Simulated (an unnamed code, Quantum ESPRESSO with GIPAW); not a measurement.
# Solid-state NMR of P2O5 by GIPAW, part 2 of 2

Wanted: NMR shieldings and quadrupolar couplings for each site of P2O5.

Quantum ESPRESSO with GIPAW; PBEsol.

So far. Step 3 (Magnetic response): In this run the largest span is that of P (site symmetry 1), with principal values 226.2, 239.9 and 505.2 ppm. On O(3) the most shielded direction lies 5° off its short bond to P: a field along the bond can't mix the bonding orbital with those across it, so the paramagnetic term is smallest there.

## (4) Electric field gradients

Level of this step: DFT, PBEsol, plane-wave PAW, default files, scalar-relativistic, field gradients (unnamed code).

17O has a quadrupole moment, which couples to the field gradient and broadens the lines. The gradient is a property of the ground-state density and needs no response; it is taken from a second code that counts the whole PAW charge. C_Q = eQV_zz/h, with Q = -0.02558 barn for 17O.

This step: DFT, PBEsol, plane-wave PAW, default files (PAW set soft_2), scalar-relativistic, field gradients (unnamed code), on the same atoms.

Input file input.yaml:

```yaml
crystal:
  lattice:
    - [0.0, 8.157, 2.6325]
    - [4.0575, 0.0, 2.6325]
    - [4.0575, 8.157, 0.0]
  atoms:
    - { symbol: P, position: [0.7420419559, 0.7603602838, 0.9071283924] }
    - { symbol: P, position: [0.7603602838, 0.7420419559, 0.590469368] }
    - { symbol: P, position: [0.3428716076, 0.659530632, 0.5079580441] }
    - { symbol: P, position: [0.659530632, 0.3428716076, 0.4896397162] }
    - { symbol: O, position: [0.6027778175, 0.6027778175, 0.8972221825] }
    - { symbol: O, position: [0.3527778175, 0.3527778175, 0.6472221825] }
    - { symbol: O, position: [0.9751567001, 0.5683641651, 0.8021221536] }
    - { symbol: O, position: [0.5683641651, 0.9751567001, 0.6543569812] }
    - { symbol: O, position: [0.4478778464, 0.5956430188, 0.2748432999] }
    - { symbol: O, position: [0.5956430188, 0.4478778464, 0.6816358349] }
    - { symbol: O, position: [0.8759999776, 0.1012991001, 0.7335022862] }
    - { symbol: O, position: [0.1012991001, 0.8759999776, 0.2891986362] }
    - { symbol: O, position: [0.5164977138, 0.9608013638, 0.3740000224] }
    - { symbol: O, position: [0.9608013638, 0.5164977138, 0.1487008999] }
kpoints:
  mp_grid: { grid: [4, 4, 4] }
scf:
  occupations: { method: fixed }
hamiltonian:
  xc: pbesol
  pseudopotentials: { kind: paw, frozen_core: stored }
output:
  forces: false
  stress: false
  efg: { quadrupole_moments_barn: { O: -0.02558 } }
```

On the command line:

```sh
$ dft run input.yaml --threads 4 --pin off --max-ram 16384MiB --backend cpu --events-out ev --progress --plain --runs-dir out
```

Output:

```text
[... set-up, SCF cycles and energies left out ...]
--- PAW observables at the nuclei: V_zz in 10²¹ V/m², potentials from the cell's mean, atoms counted from 1 ---
  atom   1  P  V_zz =    -6.280083   η = 0.2390   by run symmetry: allowed
  atom   2  P  V_zz =    -6.280083   η = 0.2390   by run symmetry: allowed
  atom   3  P  V_zz =    -6.280083   η = 0.2390   by run symmetry: allowed
  atom   4  P  V_zz =    -6.280083   η = 0.2390   by run symmetry: allowed
  atom   5  O  V_zz =   +13.227352   η = 0.5981   by run symmetry: allowed   C_q = -8.1814 MHz
  atom   6  O  V_zz =   +13.227352   η = 0.5981   by run symmetry: allowed   C_q = -8.1814 MHz
  atom   7  O  V_zz =   +14.357638   η = 0.3225   by run symmetry: allowed   C_q = -8.8805 MHz
  atom   8  O  V_zz =   +14.357638   η = 0.3225   by run symmetry: allowed   C_q = -8.8805 MHz
  atom   9  O  V_zz =   +14.357638   η = 0.3225   by run symmetry: allowed   C_q = -8.8805 MHz
  atom  10  O  V_zz =   +14.357638   η = 0.3225   by run symmetry: allowed   C_q = -8.8805 MHz
  atom  11  O  V_zz =    +7.443038   η = 0.1505   by run symmetry: allowed   C_q = -4.6037 MHz
  atom  12  O  V_zz =    +7.443038   η = 0.1505   by run symmetry: allowed   C_q = -4.6037 MHz
  atom  13  O  V_zz =    +7.443038   η = 0.1505   by run symmetry: allowed   C_q = -4.6037 MHz
  atom  14  O  V_zz =    +7.443038   η = 0.1505   by run symmetry: allowed   C_q = -4.6037 MHz
[the lines on potentials at the nuclei are left out]
```

It took 4 s on 4 threads of Arm Neoverse V1, shared host; peak memory 0.52 GiB.

Among nuclei of half-integer spin the second-order effect is largest for 17O on O(2) (spin 5/2, C_Q -8.88 MHz): at 9.4 T it moves the centre of gravity of the MAS line by -166 ppm from δ_iso, and by a quarter of that at twice the field, by δ_Q = −(3/40)(C_Q/ν0)²(1 + η²/3)[I(I+1) − 3/4]/[I²(2I−1)²] × 10⁶ ppm with ν0 = 54.3 MHz.

## (5) From shieldings to shifts

Covalently bonded atoms count as neighbours within 1.18 times the sum of their radii. Otherwise a cation's neighbours lie within 1.2 times its shortest bond (1.3 for large cations, each anion's radius taken off where they differ), and an anion's are the cations that count it.

| site | atom no. | atoms in cell | surroundings | bonds (Å) | σ_iso (ppm) | C_Q (MHz) | η_Q |
| --- | --- | --- | --- | --- | --- | --- | --- |
| P | 1 | 4 | PO4, Q3 | 1.46 to 1.60 | 323.8 | - | - |
| O(1) | 5 | 2 | bridging P-O-P, 121° | 1.598 | 100.8 | -8.18 | 0.60 |
| O(2) | 7 | 4 | bridging P-O-P, 134° | 1.58 to 1.60 | 113.2 | -8.88 | 0.32 |
| O(3) | 11 | 4 | non-bridging on P | 1.459 | 117.0 | -4.60 | 0.15 |

By surroundings the O shieldings are bridging P-O-P: 100.8 to 113.2; non-bridging on P: 117.0 ppm.

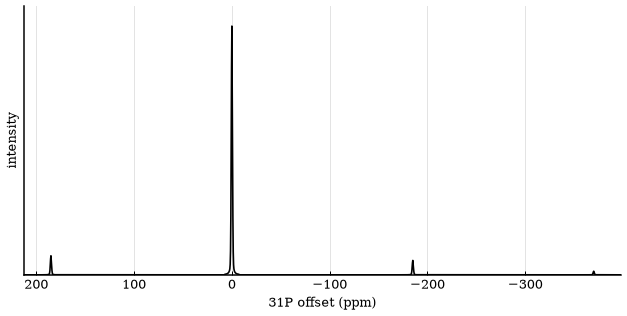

Simulated spectrum: 31P MAS at 60 kHz, 18.8 T (324.3 MHz), lines broadened by 1.4 ppm; the axis counts ppm from the isotropic position of P, as −Δσ; rigid lattice, with dipolar and J couplings left out. Lines over 1.5 % of the strongest (ppm: area): 185.0: 0.08, 0.0: 1.00, -185.0: 0.06. Spinning sidebands lie 185.0 ppm apart.

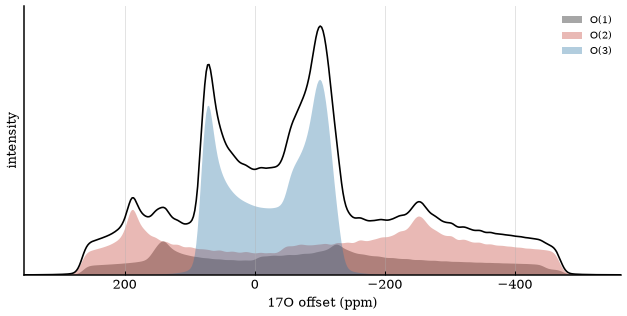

Simulated spectrum: 17O static powder, 11.7 T (67.6 MHz), central transition to second order, lines broadened by 15 ppm; the axis counts ppm from the isotropic position of O(3), as −Δσ; rigid lattice, with dipolar and J couplings and satellite transitions left out. Most prominent maxima (ppm: height): 186: 0.31, 70: 0.85, -101: 1.00.

## (6) Other settings and structures

Each row names what was changed: another mesh tests the sampling of the zone; another file of one element tests how much hangs on the way the file is built.

Changes of σ_iso (ppm) against the run above (PBEsol, cutoffs 55 and 330 Ry, mesh 3×3×3).

| run | f-sum miss | P | O(1) | O(2) | O(3) |
| --- | --- | --- | --- | --- | --- |
| mesh 4×4×4 | 0.0077 | +0.0 | +0.0 | +0.9 | +0.8 |
| file P.pbesol-nl-kjpaw | 0.041 | +5.2 | +0.0 | +0.1 | +1.1 |

The largest move is +5.2 ppm, on P, from file P.pbesol-nl-kjpaw.

## (7) Results

```json
{
  "31P shielding without shape term": "323.8 ppm",
  "17O shielding without shape term": "100.8, 113.2, 117.0 ppm",
  "17O size of C_Q": "8.18, 8.88, 4.60 MHz"
}
```

What this shows: 31P has one site (PO4, Q3), with isotropic shielding 323.8 ppm (shape term left out). A shift needs a reference, δ = σ_ref − σ, fixed on measured compounds; these shieldings lie outside the range that the measured compounds cover, so none is given. Going to mesh 4×4×4 changes no isotropic shielding by more than 0.91 ppm, so the main run is converged in that respect. A higher cutoff was not carried through on these files. In PBE checks against another PAW code, field gradients made this way came out (cores as stored) 4 to 9 % larger on O (three silicas and corundum) and 6 % smaller on Al (corundum alone). This build of gipaw.x prints that it is not audited and that its numbers are no references by themselves. It also reports spline_ps as false although the input sets it; why was not traced. The field gradients use PAW files made for PBE.

[Banner, clock, file and message-heading lines were taken out of the pw.x and gipaw.x logs.]

[Logs are printed without paths, hosts, clocks, repeated set-up lines and the standing remarks that a program may print on its own settings, such as how far it seeks lower states.]

[Hosts, paths, dates, database ids (printed as entryN), source tags and the programs' standing remarks are cut or masked in the printed files.]

[Where no reference line passes its bar on scatter, no shift is given, so a measured shift of this compound may stand uncompared.]

[This study's Quantum ESPRESSO runs used a patched development version (8.0dev).]
